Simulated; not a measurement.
# Re: 5 runs along one coordinate

System: Re (P-1, 2 atoms in the cell).
Method: DFT, LDA, PAW with the program's default frozen-core files, scalar-relativistic, no spin polarisation.

The 5 runs differ only in the geometry, by a strain of the cell at fixed fractional positions. Against run 3, the strain is εxx = 0.01 η, εxy = η, εxz = η, εyy = 0.01 η, εyz = η and εzz = 0.01 η. The structure derives from an entry of the Crystallography Open Database.

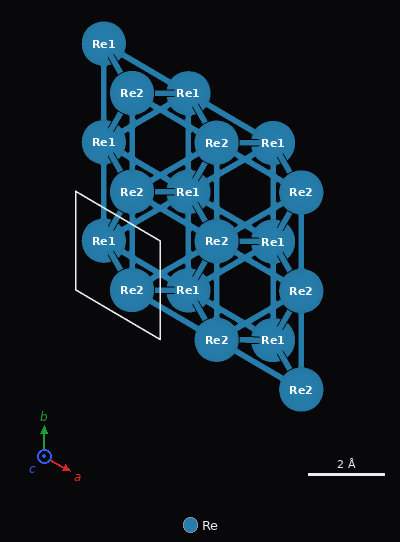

Figure 1. The structure of run 3 (ball-and-stick view of the cell of the calculation, repeated 3 × 3 × 1, along the c axis; atoms are numbered from 1 in the order of the input).

**Input of run 3**
```yaml
crystal:
  lattice:
    - [2.6029010724, -0.0130145054, -0.0130145054]
    - [-1.3127214285, 2.2606857049, -0.0047636396]
    - [-0.02081, -0.02081, 4.162]
  atoms:
    - { symbol: Re, position: [0.3333333333, 0.6666666667, 0.25] }
    - { symbol: Re, position: [0.6666666667, 0.3333333333, 0.75] }
kpoints:
  mp_grid: { grid: [14, 14, 8] }
scf:
  occupations: { method: fermi_dirac, width: 0.05 }
hamiltonian:
  xc: lda
  pseudopotentials: { kind: paw }
output:
  forces: true
  stress: true
  eigenvalues: true
  efg: { contact_densities: true }
```

Command:
```bash
dft run input.yaml --threads 1 --pin off --max-ram 3072MiB --backend cpu --events-out ev --progress --plain --runs-dir out
```

Run 4 differs from it as follows:
```diff
-    - [2.6029010724, -0.0130145054, -0.0130145054]
-    - [-1.3127214285, 2.2606857049, -0.0047636396]
-    - [-0.02081, -0.02081, 4.162]
+    - [2.6029010724, 0.0130145054, 0.0130145054]
+    - [-1.2901796439, 2.2476711995, 0.0047636396]
+    - [0.02081, 0.02081, 4.162]
```

**Results, with one run withheld**

```csv
run,strain parameter η (%),"free energy per atom, from the lowest run given (meV)",pressure (GPa)
1,−1.0051,31.00,92.75
2,−0.5025,11.59,92.02
3,0.0000,0.00,91.69
4,1.0051,?,?
5,1.5076,11.87,92.09
```

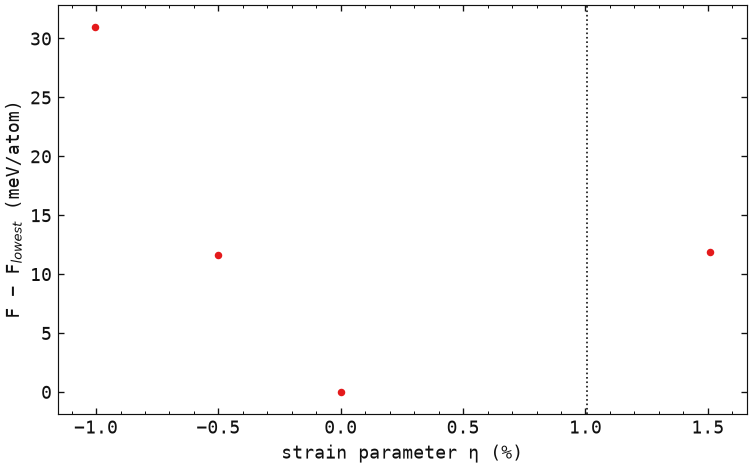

Figure 2. Free energy per atom of the runs given; the dotted line marks run 4.

Estimate the energy of run 4 from the others.

A quadratic polynomial in the coordinate, fitted to the 4 runs given, misses them by at most 0.01 meV per atom. With x = η − 0.0000, it reads F = −0.0070533 − 15.356 x + 15.411 x² (meV per atom). At run 4 it gives 0.13 meV per atom, and the run itself gives 0.04. The fit has its minimum at η = 0.4982 %.

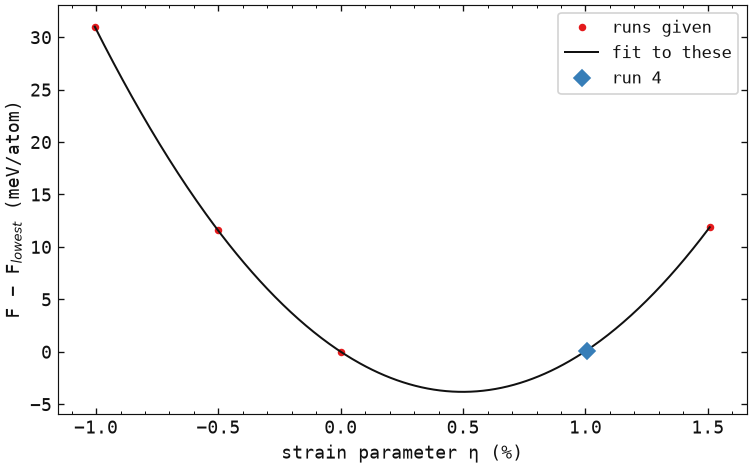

Figure 3. The fit and the withheld run.

**Output, shortened to warnings, some set-up lines, iterations and results (run 4)**
```
Basis set: ecut = 420 eV, 479 PW (Γ)
Symmetry: 2 space group operations
k-points: 788 of 1568
Initial density: superposition of atomic densities (neutral atoms: chi_scale 0, normalization atom), corrected by the library's trained network
[...]
SCF iter   1: F=—  HF=-21214.241073 eV  |F-HF|=—  |Δ(HF+E_count)|=         —  Δρ=1.12e-2  dr2=1.05e-2  ethr=1.77e-3  ⟨swp⟩=5.8  Hψ=71655  notcnv=0
SCF iter   2: F=—  HF=-21214.241400 eV  |F-HF|=—  |Δ(HF+E_count)|=   3.27e-4  Δρ=6.61e-3  dr2=4.01e-3  ethr=3.50e-5  ⟨swp⟩=1.1  Hψ=21374  notcnv=0
SCF iter   3: F=—  HF=-21214.241044 eV  |F-HF|=—  |Δ(HF+E_count)|=   3.55e-4  Δρ=4.43e-4  dr2=2.31e-5  ethr=1.34e-5  ⟨swp⟩=2.4  Hψ=20048  notcnv=0
SCF iter   4: F=—  HF=-21214.241049 eV  |F-HF|=—  |Δ(HF+E_count)|=   5.01e-6  Δρ=1.08e-4  dr2=1.32e-6  ethr=7.72e-8  ⟨swp⟩=2.0  Hψ=25250  notcnv=0
SCF iter   5: F=—  HF=-21214.241050 eV  |F-HF|=—  |Δ(HF+E_count)|=   7.17e-7  Δρ=3.45e-5  dr2=1.68e-7  ethr=4.40e-9  ⟨swp⟩=2.0  Hψ=20191  notcnv=0
SCF iter   6: F=-21214.241050 eV  HF=-21214.241050 eV  |F-HF|=5.49e-8  |Δ(HF+E_count)|=   1.11e-7  Δρ=1.08e-5  dr2=6.65e-8  ethr=3.33e-10  ⟨swp⟩=5.0  Hψ=52437  notcnv=0
SCF 1 converged in 6 iterations: F = -21214.241050 eV  dr2 = 6.65e-8
SCF converged after 6 iterations
Free energy (F): -21214.241050 eV
Harris-Foulkes:  -21214.241050 eV  (|F-HF|=5.49e-8)
Internal energy: -21214.229834 eV  (E = F + TS)
E sigma→0 (E₀):  -21214.235442 eV
Entropy (-TS):   -0.011216 eV (-5.608 meV/atom)
Fermi energy:    29.278030 eV
--- Per-component energies (eV) ---
  E_band       = 7.033726
  E_kinetic    = 1112.817545
  E_local      = -1218.152822  (includes V_loc(G=0)·N_el)
  E_nonlocal   = 108.272535
  E_hartree    = 463.022673
  E_xc         = -811.682612
  E_vxc        = -621.871257  (∫ρ·V_xc dr)
  E_paw        = -16805.735719  (= ΣΔE_a)
  E_vpaw       = -300.076364  (= ΣTr[D̂ρ^β])
  E_aug_tail   = -0.000140  (compensation charges beyond the density's cutoff)
  E_ewald      = -4063.409446
  E_core_change = 0.638152  (= ΣΔE_core)
  E_smearing   = -0.011216  (= −TS)
  E_closure    = 0.000000  (closes the sum)
  Σ components = -21214.241050   (vs F -21214.241050, Δ=0.00e0)
--- Forces (eV/Å), atoms counted from 1 ---
  atom   1  Re    -0.09736408     0.00138442     0.00716020
  atom   2  Re     0.09736408    -0.00138442    -0.00716020
  max |Σ_I F_I| component: 0.00e0 eV/Å
--- Stress (GPa, compression-positive) ---
       89.363132      -3.398151      -2.816300
       -3.398151      89.527771      -2.809201
       -2.816300      -2.809200      96.211283
  P = ⅓ Tr σ = 91.7007 GPa (917.007 kbar)
--- PAW observables at the nuclei: V_zz in 10²¹ V/m², potentials from the cell's mean, atoms counted from 1 ---
  atom   1  Re V_zz =    -8.126991   η = 0.0942   by run symmetry: allowed
            electrostatic potential = -15152.263964 V   contact ρ = 9507499.547563 e/Å³
  atom   2  Re V_zz =    -8.126991   η = 0.0942   by run symmetry: allowed
            electrostatic potential = -15152.263964 V   contact ρ = 9507499.547563 e/Å³
```

Warnings of the run: the field gradients leave out spin–orbit coupling. Spin–orbit coupling is left out, which matters for Re.

Run times: 5 timed runs behind this (inputs of 2 atoms) took 15 to 20 s of wall time each (median 19 s), on one thread of Arm Neoverse V1 or Arm Neoverse V2. The hosts were shared with other jobs. The program was a development build.
